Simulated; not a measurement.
# Which transitions make the dielectric constant of PbF₂?

Fluorocronite (PbF₂) in the cubic space group Fm3̄m, a = 5.927 Å. The program computed the response with PBE, for independent particles, on a mesh of 6 × 6 × 6 k-points, with Gaussian lines of 0.47 eV full width.

All transitions between bands add to the electrons' share of the dielectric constant, ε∞, each weighted by the inverse of its energy.

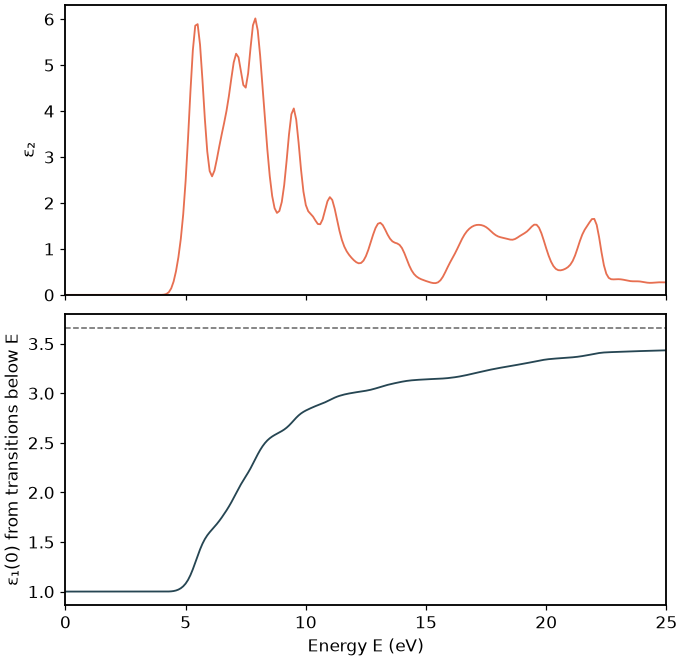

The lower curve adds up the transitions by ε₁(0) = 1 + (2/π) ∫ ε₂(E)/E dE, from zero to the energy on the axis. The dashed line marks where the run's own curve of ε₁ starts, 3.66. Transitions to still higher bands, which that curve lacks, take ε∞ to 3.72. Half of what exceeds 1 is reached at 7.9 eV; transitions above 10 eV add 0.90. The integral ends at 3.43; the missing 0.23 belongs to transitions beyond the plot. Weighted with E instead of 1/E, the same integral counts electrons: up to 25 eV it comes to 9.3 electrons for each PbF₂.

Without local fields ε∞ as a rule comes out larger than with them. No excitons are included, and in a crystal with so wide a gap they dominate the measured onset. Since PBE tends to underestimate gaps, a measured ε∞ is probably lower. Spin–orbit coupling, sizeable for Pb, isn't included.

Run time: 1.3 s on 16 threads of Arm Neoverse V2, shared host (SCF and optical response, PBE, PbF2, 3 atoms, k-mesh 6×6×6, cutoff 420 eV, dense mesh 6×6×6).
